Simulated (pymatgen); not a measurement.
# EuIrGe₃: neutron powder diffraction

EuIrGe₃ is tetragonal, space group I4mm (No. 107). What is shown is a simulation from the crystal structure: neutrons of 1.494 Å, from 0° to 55°, kinematic theory, the atoms at rest. Lines under 0.5 % of the strongest are left out.

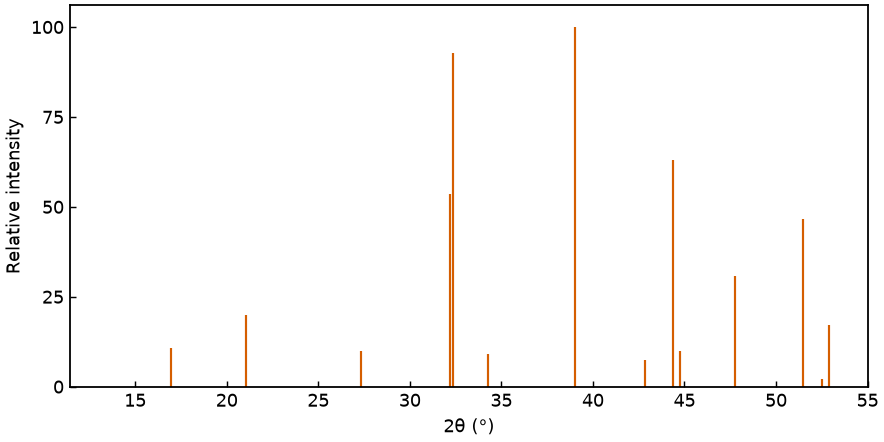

## Read from the plot

1. (200) stands at 39.03° and (002) at 16.95°. What are a and c of this tetragonal cell?
2. Where would the line at 32.33° stand with neutrons of 1.15 Å?
3. What d belongs to the highest line, at 2θ = 39.03°?

## Answers

1. (200) gives a = d√(h² + k²) = 2.236 × 2.000 = 4.47 Å; (002) gives c = 2d = 2 × 5.067 = 10.13 Å.
2. The spacing stays at 2.683 Å, so sin θ = 1.15 / (2 × 2.683) = 0.2143 and 2θ = 24.8°.
3. d = λ / (2 sin θ) = 1.4940 / (2 × sin 19.515°) = 2.236 Å; the planes are (200).

The run (pymatgen, neutron powder pattern, EuGe3Ir) took 1.5 s on 1 thread of Arm Neoverse V1, shared host.
